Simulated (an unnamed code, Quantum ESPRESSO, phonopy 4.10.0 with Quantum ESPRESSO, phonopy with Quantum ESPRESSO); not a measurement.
# GaAs (F-43m): converging finite-displacement phonons

Aim: how the phonons of GaAs (F-43m) from displaced cells move with one setting.

Program: Quantum ESPRESSO 7.5. Level of theory: DFT LDA, scalar-relativistic, plane waves, JTH PAW pseudopotentials (first level). Results are calculated unless marked as measured.

## Step 1: The starting structure

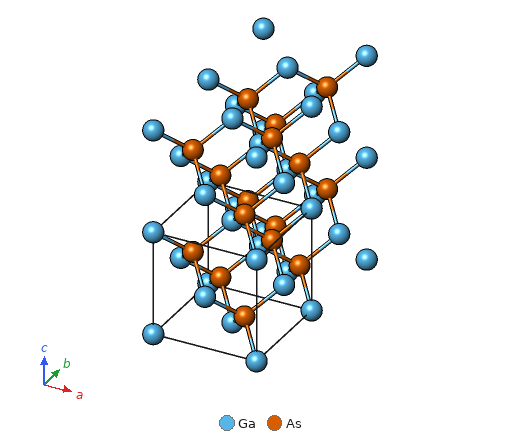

The starting structure, seen from a free direction (gallium blue, arsenic orange). 1×2×2 cells are drawn. This picture shows the conventional cell, with its axes. Bonds to atoms that aren't drawn are left out. Some periodic images of atoms are drawn too.

## Step 2: A first look

A cheap run with smearing and empty bands tells whether the crystal has a gap, which sets the smearing width and the k meshes later on.

This step: DFT LDA, scalar-relativistic, plane waves, PAW (unnamed code).

input.yaml

```yaml
crystal:
  lattice:
    - [-2.82685, 0.0, 2.82685]
    - [0.0, 2.82685, 2.82685]
    - [-2.82685, 2.82685, 0.0]
  atoms:
    - { symbol: Ga, position: [0.0, 0.0, 0.0] }
    - { symbol: As, position: [0.25, 0.25, 0.25] }
kpoints:
  mp_grid: { grid: [6, 6, 6] }
hamiltonian:
  xc: lda
scf:
  occupations: { method: gaussian, width: 0.1 }
output:
  forces: true
  stress: true
  eigenvalues: true
```

On the command line:

```console
dft run input.yaml --threads 4 --pin off --max-ram 9216MiB --backend cpu --events-out ev --progress --plain --runs-dir out
```

Numbers of over 12 decimals in the logs are rounded to 6 here.

The program printed:

```text
Engine: dft, aarch64-unknown-linux-gnu
Pseudopotentials: kind: paw
Pseudopotential: Ga, paw, valence charge 13, recommended cutoff 420 eV (normal), Ga.paw
Pseudopotential: As, paw, valence charge 15, recommended cutoff 420 eV (normal), As.paw
Functional definition: SPW92
  exchange = slater_x
  correlation = pw_c
Crystal: 2 atoms, lattice volume = 45.179 Å³
Basis set: ecut = 420 eV, 893 PW (Γ)
Bands: 18, of which v1, the nominal top of the filled ones, is band 14 counted from 1 (13 counted from 0)
Symmetry: 24 space group operations
Space group: F-43m (ITA 216), of the structure as read, at distance tolerance 3.6e-5 Å
k-points: 16 of 216 (time reversal used)
Non-local potential: Ga, projectors of the file, l = 0: 2, l = 1: 2, l = 2: 3, l = 3: 1
Non-local potential: As, projectors of the file, l = 0: 2, l = 1: 2, l = 2: 3, l = 3: 1
[...]
E_ewald      = -2698.727786
  E_core_change = 3.803710  (= ΣΔE_core)
  E_smearing   = -0.000125  (= −TS)
  E_closure    = -0.000000  (closes the sum)
  Σ components = -8481.262608   (vs F -8481.262608, Δ=0.00e0)
--- Forces (eV/Å), atoms counted from 1 ---
  atom   1  Ga    -0.00000000    -0.00000000     0.00000000
  atom   2  As     0.00000000     0.00000000     0.00000000
  max |Σ_I F_I| component: 6.94e-17 eV/Å
--- Stress (GPa, compression-positive) ---
       -1.918355      -0.000000       0.000000
       -0.000000      -1.918355       0.000000
        0.000000       0.000000      -1.918355
  P = ⅓ Tr σ = -1.9184 GPa (-19.184 kbar)
--- Band table (eV; the first three rows and the last of 16) ---
  k-point 0: bands = [... 10 lower, -4.9044, 7.8797, 7.8797, 7.8797, 8.1597, 11.5588, 11.5588, 11.5588]
  k-point 1: bands = [... 10 lower, -4.5851, 5.0947, 7.4968, 7.4968, 9.3597, 12.1060, 12.1060, 12.4479]
  k-point 2: bands = [... 10 lower, -3.7606, 2.4399, 6.9495, 6.9495, 8.9393, 12.5264, 12.5265, 14.9652]
  k-point 15: bands = [... 10 lower, -2.3681, 1.1352, 4.5136, 4.6546, 11.0504, 11.2398, 14.8856, 15.1926]
[key lines of the parts left out:]
SCF converged after 6 iterations
Free energy (F): -8481.262608 eV
Fermi energy:    8.036153 eV
```

Elapsed: 0.43 s, on 4 threads of Arm Neoverse V2, shared host; peak memory 0.3 GiB; 1.2 s of CPU time.

Numbers from this step:

- pressure: -1.918 GPa
- volume per atom: 22.59 Å³
- gap on the k-mesh: 0.2800 eV

A gap of 0.28 eV on this mesh is too small to trust, so smearing is kept; the start stands at -1.9 GPa.

## Step 3: Relaxing the cell, Quantum ESPRESSO LDA

A level has its own equilibrium cell, which is sought here. Plane waves with JTH PAW potentials: the basis doesn't move with the atoms and converges with the cutoff.

This step: DFT LDA, scalar-relativistic, plane waves, JTH PAW pseudopotentials (Quantum ESPRESSO 7.5).

relax.py

```python
import os
import numpy as np
from ase.io import read, write
from ase.calculators.espresso import Espresso, EspressoProfile
from ase.constraints import FixSymmetry
from ase.optimize import BFGS
from ase.filters import FrechetCellFilter

def calculator(label):
    return Espresso(profile=EspressoProfile(command='mpirun -n 4 pw.x -nk 4', pseudo_dir=os.path.abspath('pseudo')), directory=label,
                    pseudopotentials={'Ga': 'Ga.upf', 'As': 'As.upf'}, kpts=(10, 10, 10),
                    input_data=dict(ecutwfc=50.0, ecutrho=250.0, occupations='smearing', smearing='gaussian', degauss=0.002, conv_thr=1e-10,
                                    mixing_beta=0.7, electron_maxstep=200, tprnfor=True, tstress=True))

atoms = read('POSCAR')
atoms.set_constraint(FixSymmetry(atoms, symprec=1e-3))
atoms.calc = calculator('relax')
opt = BFGS(FrechetCellFilter(atoms), trajectory='relax.traj')
if not opt.run(fmax=0.002, steps=80):
    raise RuntimeError('relaxation not converged')
print('cell', atoms.cell.cellpar().round(4), 'volume per atom', round(atoms.get_volume() / len(atoms), 4))
```

POSCAR

```
Ga As
 1.0000000000000000
    -2.8268499999999999    0.0000000000000000    2.8268499999999999
     0.0000000000000000    2.8268499999999999    2.8268499999999999
    -2.8268499999999999    2.8268499999999999    0.0000000000000000
 Ga  As 
   1   1
Direct
 -0.0000000000000000  0.0000000000000000 -0.0000000000000000
  0.2500000000000000  0.2500000000000000  0.2499999999999999
```

On the command line:

```console
python relax.py
```

The program printed:

```text
[clock times left out]
Step          Energy          fmax
BFGS:    0    -8479.134326        0.270709
BFGS:    1    -8479.137038        0.215323
BFGS:    2    -8479.141354        0.008891
BFGS:    3    -8479.141372        0.000363
cell [ 3.9613  3.9613  3.9613 60.     60.     60.    ] volume per atom 21.9777
```

The steps of the relaxation:

```
step  energy less that of the first step (eV)  volume (Å³)
   1                                   0.0000        45.18
   2                                  -0.0027        44.92
   3                                  -0.0070        43.92
   4                                  -0.0070        43.96
```

```
conventional cell, symmetrised  before  after  change
                         a (Å)   5.654  5.602  -0.9 %
                         b (Å)   5.654  5.602  -0.9 %
                         c (Å)   5.654  5.602  -0.9 %
              volume (Å³/atom)   22.59  21.98  -2.7 %
```

The relaxed structure:

```
CELL_PARAMETERS angstrom
-2.80109 0.00000 2.80109
0.00000 2.80109 2.80109
-2.80109 2.80109 0.00000
ATOMIC_POSITIONS crystal
Ga 0.00000 0.00000 0.00000
As 0.25000 0.25000 0.25000
```

Worked out from the results:

```yaml
volume_per_atom: 21.98 Å³
```

The free energy falls by 3.5 meV an atom, and the optimiser's largest gradient, the cell's included, ends at 3.6e-4 eV/Å.

## Step 4: Displaced cells, shift 0.02 Å

At the zone centre all cells move alike, so single atoms of the unit cell are moved, by 0.02 Å along the few directions that symmetry leaves unlike.

forces.py

```python
import os
import numpy as np
from ase.io import read, write
from ase.calculators.espresso import Espresso, EspressoProfile
from glob import glob

def calculator(label):
    return Espresso(profile=EspressoProfile(command='mpirun -n 4 pw.x -nk 4', pseudo_dir=os.path.abspath('pseudo')), directory=label,
                    pseudopotentials={'Ga': 'Ga.upf', 'As': 'As.upf'}, kpts=(10, 10, 10),
                    input_data=dict(ecutwfc=50.0, ecutrho=250.0, occupations='smearing', smearing='gaussian', degauss=0.002, conv_thr=1e-10,
                                    mixing_beta=0.7, electron_maxstep=200, tprnfor=True, tstress=False))

forces = []
for name in sorted(glob('POSCAR-*')):
    atoms = read(name, format='vasp')
    atoms.calc = calculator(name.replace('POSCAR', 'disp'))
    forces.append(atoms.get_forces())
    print(name, 'energy', round(atoms.get_potential_energy(), 6), 'eV  largest force', round(float(abs(forces[-1]).max()), 5), 'eV/A', flush=True)
np.save('forces.npy', np.array(forces))
```

POSCAR

```
Ga As
 1.0000000000000000
    -2.8010942999999995    0.0000000000000000    2.8010942999999999
     0.0000000000000000    2.8010942999999995    2.8010942999999999
    -2.8010942999999995    2.8010942999999995    0.0000000000000000
 Ga  As 
   1   1
Direct
  0.0000000000000000  0.0000000000000000 -0.0000000000000000
  0.2500000000000000  0.2500000000000000  0.2500000000000000
```

displace.py

```python
import phonopy
from phonopy.interface.calculator import read_crystal_structure, write_supercells_with_displacements

cell, info = read_crystal_structure('POSCAR', interface_mode='vasp')
ph = phonopy.Phonopy(cell, supercell_matrix=[1, 1, 1], primitive_matrix='P')
ph.generate_displacements(distance=0.02)
write_supercells_with_displacements('vasp', ph.supercell, ph.supercells_with_displacements)
ph.save('phonopy_disp.yaml')
print(len(ph.supercells_with_displacements), 'displaced supercells of', len(ph.supercell), 'atoms')
```

On the command line:

```console
python displace.py
python forces.py
```

The program printed:

```text
POSCAR-001 energy -8479.139449 eV  largest force 0.13595 eV/A
POSCAR-002 energy -8479.139449 eV  largest force 0.13597 eV/A
```

The largest force component is 0.14 eV/Å.

## Step 5: From forces to phonons, shift 0.02 Å

Forces over shifts give the constants, symmetry fills in the rest, and the drift of the forces is removed so that the acoustic modes vanish at Γ.

phonons.py

```python
import numpy as np
import phonopy

ph = phonopy.load('phonopy_disp.yaml', produce_fc=False, is_nac=False)
f = np.load('forces.npy')
ph.forces = f - f.mean(axis=1, keepdims=True)
ph.produce_force_constants()
ph.symmetrize_force_constants()
ph.run_qpoints([[0, 0, 0]])
print('THz', np.round(ph.qpoints.frequencies[0], 3))
ph.set_irreps([0, 0, 0], degeneracy_tolerance=0.05)
ph.show_irreps()
```

On the command line:

```console
python phonons.py
```

The program printed:

```text
THz [-0.     0.     0.     8.066  8.066  8.066]

-------------------------------
  Irreducible representations
-------------------------------
q-point: [0. 0. 0.]
Point group: -43m
Point group at q-point: -43m

Original rotation matrices:

     1         2         3         4         5         6
 --------  --------  --------  --------  --------  --------
  1  0  0  -1 -1 -1   0  1  0   0  0  1   0  0  1   1  0  0
  0  1  0   0  0  1   1  0  0  -1 -1 -1  -1 -1 -1   0  1  0
  0  0  1   1  0  0  -1 -1 -1   0  1  0   1  0  0  -1 -1 -1

     7         8         9        10        11        12
 --------  --------  --------  --------  --------  --------
 -1 -1 -1   0  1  0   0  0  1   1  0  0  -1 -1 -1   0  1  0
  0  0  1   1  0  0   0  1  0   0  0  1   1  0  0  -1 -1 -1
  0  1  0   0  0  1  -1 -1 -1   0  1  0   0  0  1   1  0  0

    13        14        15        16        17        18
 --------  --------  --------  --------  --------  --------
  1  0  0  -1 -1 -1   0  1  0   0  0  1  -1 -1 -1   0  1  0
 -1 -1 -1   0  1  0   0  0  1   1  0  0   0  1  0   0  0  1
  0  1  0   0  0  1   1  0  0  -1 -1 -1   1  0  0  -1 -1 -1

    19        20        21        22        23        24
 --------  --------  --------  --------  --------  --------
  0  0  1   1  0  0   0  1  0   0  0  1   1  0  0  -1 -1 -1
  1  0  0  -1 -1 -1  -1 -1 -1   0  1  0   0  0  1   1  0  0
  0  1  0   0  0  1   0  0  1   1  0  0  -1 -1 -1   0  1  0

Transformation matrix:

-0.500  0.000 -0.500
 0.000  0.500  0.500
 0.500  0.500  0.000

Rotation matrices after transformation matrix:

     E        S4        C2        S4        C2        sgd
 --------  --------  --------  --------  --------  --------
  1  0  0   0  1  0  -1  0  0   0 -1  0   1  0  0   0  1  0
  0  1  0  -1  0  0   0 -1  0   1  0  0   0 -1  0   1  0  0
  0  0  1   0  0 -1   0  0  1   0  0 -1   0  0 -1   0  0  1

    C2        sgd       C3        sgd       C3        S4
 --------  --------  --------  --------  --------  --------
 -1  0  0   0 -1  0   0  0  1   0  0 -1   0  0  1   0  0 -1
  0  1  0  -1  0  0   1  0  0   0  1  0  -1  0  0   0 -1  0
  0  0 -1   0  0  1   0  1  0  -1  0  0   0 -1  0   1  0  0

    C3        sgd       C3        S4        C3        S4
 --------  --------  --------  --------  --------  --------
  0  0 -1   0  0  1   0  0 -1   0  0  1   0  1  0  -1  0  0
  1  0  0   0  1  0  -1  0  0   0 -1  0   0  0  1   0  0 -1
  0 -1  0   1  0  0   0  1  0  -1  0  0   1  0  0   0  1  0

    C3        sgd       C3        sgd       C3        S4
 --------  --------  --------  --------  --------  --------
  0 -1  0   1  0  0   0 -1  0   1  0  0   0  1  0  -1  0  0
  0  0  1   0  0 -1   0  0 -1   0  0  1   0  0 -1   0  0  1
 -1  0  0   0 -1  0   1  0  0   0  1  0  -1  0  0   0 -1  0

Character table:

  1 (  -0.000): T2
    ( 3,   0.0) ( 1, 180.0) ( 1, 180.0) ( 1, 180.0) ( 1, 180.0) ( 1,   0.0)
    ( 1, 180.0) ( 1,   0.0) ( 0,   0.0) ( 1,   0.0) ( 0,   0.0) ( 1, 180.0)
    ( 0,   0.0) ( 1,   0.0) ( 0,   0.0) ( 1, 180.0) ( 0,   0.0) ( 1, 180.0)
    ( 0,   0.0) ( 1,   0.0) ( 0,   0.0) ( 1,   0.0) ( 0,   0.0) ( 1, 180.0)

  4 (   8.066): T2
    ( 3,   0.0) ( 1, 180.0) ( 1, 180.0) ( 1, 180.0) ( 1, 180.0) ( 1,   0.0)
    ( 1, 180.0) ( 1,   0.0) ( 0,   0.0) ( 1,   0.0) ( 0,   0.0) ( 1, 180.0)
    ( 0,   0.0) ( 1,   0.0) ( 0,   0.0) ( 1, 180.0) ( 0,   0.0) ( 1, 180.0)
    ( 0,   0.0) ( 1,   0.0) ( 0,   0.0) ( 1,   0.0) ( 0,   0.0) ( 1, 180.0)
```

Worked out from the results:

| Quantity | Value |
| --- | --- |
| highest optical zone-centre mode (no LO-TO term) | 269.1 cm⁻¹ |
| lowest optical zone-centre mode | 269.1 cm⁻¹ |

No LO-TO term; unit eigenvectors of the mass-weighted matrix. The modes at Γ (shares of kinetic energy by element, %):

```
mode  frequency (cm⁻¹)  symmetry  Ga %  As %
   1               0.0        T2    48    52
   2               0.0        T2    48    52
   3               0.0        T2    48    52
   4             269.1        T2    52    48
   5             269.1        T2    52    48
   6             269.1        T2    52    48
```

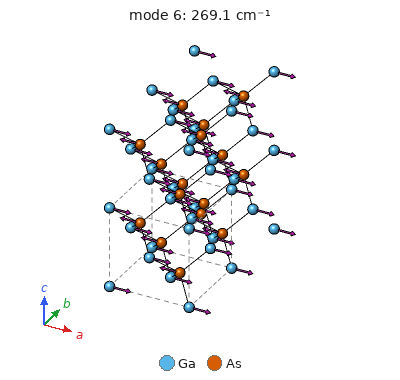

Displacement patterns of mode 6 at Γ; arrows are exaggerated. Bonds to atoms that aren't drawn are left out. 1×2×2 conventional cells are drawn. Some periodic images of atoms are drawn too.

The lowest optical mode at Γ lies at 269 cm⁻¹.

## Step 6: Forces on displaced atoms, shift 0.001 Å

A small shift can drown in the noise of the forces and a large one picks up anharmonic terms, so the shift is scanned.

forces.py is that of step 4.

POSCAR is that of step 4.

Changes to displace.py since step 4:

```diff
@@ -5,3 +5,3 @@
 ph = phonopy.Phonopy(cell, supercell_matrix=[1, 1, 1], primitive_matrix='P')
-ph.generate_displacements(distance=0.02)
+ph.generate_displacements(distance=0.001)
 write_supercells_with_displacements('vasp', ph.supercell, ph.supercells_with_displacements)
```

On the command line:

```console
python displace.py
python forces.py
```

The program printed:

```text
POSCAR-001 energy -8479.141367 eV  largest force 0.00679 eV/A
POSCAR-002 energy -8479.141367 eV  largest force 0.00681 eV/A
```

The largest force component is 0.0068 eV/Å.

## Step 7: Force constants by phonopy, shift 0.001 Å

phonons.py is that of step 5.

On the command line:

```console
python phonons.py
```

The program printed:

```text
THz [-0.     0.     0.     8.065  8.065  8.065]

-------------------------------
  Irreducible representations
-------------------------------
q-point: [0. 0. 0.]
Point group: -43m
Point group at q-point: -43m

Original rotation matrices:

     1         2         3         4         5         6
 --------  --------  --------  --------  --------  --------
  1  0  0  -1 -1 -1   0  1  0   0  0  1   0  0  1   1  0  0
  0  1  0   0  0  1   1  0  0  -1 -1 -1  -1 -1 -1   0  1  0
  0  0  1   1  0  0  -1 -1 -1   0  1  0   1  0  0  -1 -1 -1

     7         8         9        10        11        12
 --------  --------  --------  --------  --------  --------
[...]
13        14        15        16        17        18
 --------  --------  --------  --------  --------  --------
[...]
19        20        21        22        23        24
[...]
Transformation matrix:

-0.500  0.000 -0.500
 0.000  0.500  0.500
 0.500  0.500  0.000

Rotation matrices after transformation matrix:

     E        S4        C2        S4        C2        sgd
[...]
C2        sgd       C3        sgd       C3        S4
[...]
C3        sgd       C3        S4        C3        S4
 --------  --------  --------  --------  --------  --------
[...]
C3        sgd       C3        sgd       C3        S4
 --------  --------  --------  --------  --------  --------
[...]
0  0  1   0  0 -1   0  0 -1   0  0  1   0  0 -1   0  0  1
 -1  0  0   0 -1  0   1  0  0   0  1  0  -1  0  0   0 -1  0

Character table:

  1 (  -0.000): T2
    ( 3,   0.0) ( 1, 180.0) ( 1, 180.0) ( 1, 180.0) ( 1, 180.0) ( 1,   0.0)
    ( 1, 180.0) ( 1,   0.0) ( 0,   0.0) ( 1,   0.0) ( 0,   0.0) ( 1, 180.0)
    ( 0,   0.0) ( 1,   0.0) ( 0,   0.0) ( 1, 180.0) ( 0,   0.0) ( 1, 180.0)
[...]
4 (   8.065): T2
[...]
( 0,   0.0) ( 1,   0.0) ( 0,   0.0) ( 1, 180.0) ( 0,   0.0) ( 1, 180.0)
    ( 0,   0.0) ( 1,   0.0) ( 0,   0.0) ( 1,   0.0) ( 0,   0.0) ( 1, 180.0)
```

The highest optical mode goes from 269.1 cm⁻¹ in the first run to 269.0 cm⁻¹ in the same cell.

## Step 8: The two compared: Quantum ESPRESSO LDA JTH PAW 50 (own cell), shift 0.02 A and Quantum ESPRESSO LDA JTH PAW 50, shift 0.001 A

Modes are matched by rank at each shared wavevector, so modes of unlike symmetry can be paired where their order differs.

Numbers from this step:

```yaml
root_mean_square_difference: 0.02 cm⁻¹
largest_difference: 0.02 cm⁻¹
```

Mode numbers are those of the first run; the acoustic modes at Γ are left out. Frequencies side by side, by row:

```
q (reciprocal lattice)  mode  Quantum ESPRESSO LDA JTH PAW 50 (own cell), shift 0.02 A (cm⁻¹)  Quantum ESPRESSO LDA JTH PAW 50, shift 0.001 A (cm⁻¹)
                 0 0 0     4                                                            269.1                                                    269
                 0 0 0     5                                                            269.1                                                    269
                 0 0 0     6                                                            269.1                                                    269
```

The largest difference on the solved modes is 0.02 cm⁻¹, 0.0074 % of the first level's highest frequency.

## Step 9: Displaced cells, shift 0.005 Å

forces.py is that of step 6.

POSCAR is that of step 6.

Changes to displace.py since step 6:

```diff
@@ -5,3 +5,3 @@
 ph = phonopy.Phonopy(cell, supercell_matrix=[1, 1, 1], primitive_matrix='P')
-ph.generate_displacements(distance=0.001)
+ph.generate_displacements(distance=0.005)
 write_supercells_with_displacements('vasp', ph.supercell, ph.supercells_with_displacements)
```

On the command line:

```console
python displace.py
python forces.py
```

The program printed:

```text
POSCAR-001 energy -8479.141252 eV  largest force 0.03398 eV/A
POSCAR-002 energy -8479.141252 eV  largest force 0.03399 eV/A
```

The largest force component is 0.034 eV/Å.

## Step 10: Force constants by phonopy, shift 0.005 Å

phonons.py is that of step 7.

On the command line:

```console
python phonons.py
```

The program printed:

```text
THz [-0.     0.     0.     8.065  8.065  8.065]

-------------------------------
  Irreducible representations
-------------------------------
q-point: [0. 0. 0.]
Point group: -43m
Point group at q-point: -43m

Original rotation matrices:

     1         2         3         4         5         6
 --------  --------  --------  --------  --------  --------
  1  0  0  -1 -1 -1   0  1  0   0  0  1   0  0  1   1  0  0
  0  1  0   0  0  1   1  0  0  -1 -1 -1  -1 -1 -1   0  1  0
  0  0  1   1  0  0  -1 -1 -1   0  1  0   1  0  0  -1 -1 -1

     7         8         9        10        11        12
 --------  --------  --------  --------  --------  --------
[...]
13        14        15        16        17        18
 --------  --------  --------  --------  --------  --------
[...]
19        20        21        22        23        24
[...]
Transformation matrix:

-0.500  0.000 -0.500
 0.000  0.500  0.500
 0.500  0.500  0.000

Rotation matrices after transformation matrix:

     E        S4        C2        S4        C2        sgd
[...]
C2        sgd       C3        sgd       C3        S4
[...]
C3        sgd       C3        S4        C3        S4
 --------  --------  --------  --------  --------  --------
[...]
C3        sgd       C3        sgd       C3        S4
 --------  --------  --------  --------  --------  --------
[...]
0  0  1   0  0 -1   0  0 -1   0  0  1   0  0 -1   0  0  1
 -1  0  0   0 -1  0   1  0  0   0  1  0  -1  0  0   0 -1  0

Character table:

  1 (  -0.000): T2
    ( 3,   0.0) ( 1, 180.0) ( 1, 180.0) ( 1, 180.0) ( 1, 180.0) ( 1,   0.0)
    ( 1, 180.0) ( 1,   0.0) ( 0,   0.0) ( 1,   0.0) ( 0,   0.0) ( 1, 180.0)
    ( 0,   0.0) ( 1,   0.0) ( 0,   0.0) ( 1, 180.0) ( 0,   0.0) ( 1, 180.0)
[...]
4 (   8.065): T2
[...]
( 0,   0.0) ( 1,   0.0) ( 0,   0.0) ( 1, 180.0) ( 0,   0.0) ( 1, 180.0)
    ( 0,   0.0) ( 1,   0.0) ( 0,   0.0) ( 1,   0.0) ( 0,   0.0) ( 1, 180.0)
```

The highest optical mode goes from 269.1 cm⁻¹ in the first run to 269.0 cm⁻¹ in the same cell.

[end of part 1 of 2]

[Host names and launcher messages were left out of these logs when they were recorded.]

[Logs are printed without paths, hosts, clocks, repeated set-up lines and the standing remarks that a program may print on its own settings, such as how far it seeks lower states.]

[Hosts, paths, dates, database ids (printed as entryN), source tags and the programs' standing remarks are cut or masked in the printed files.]
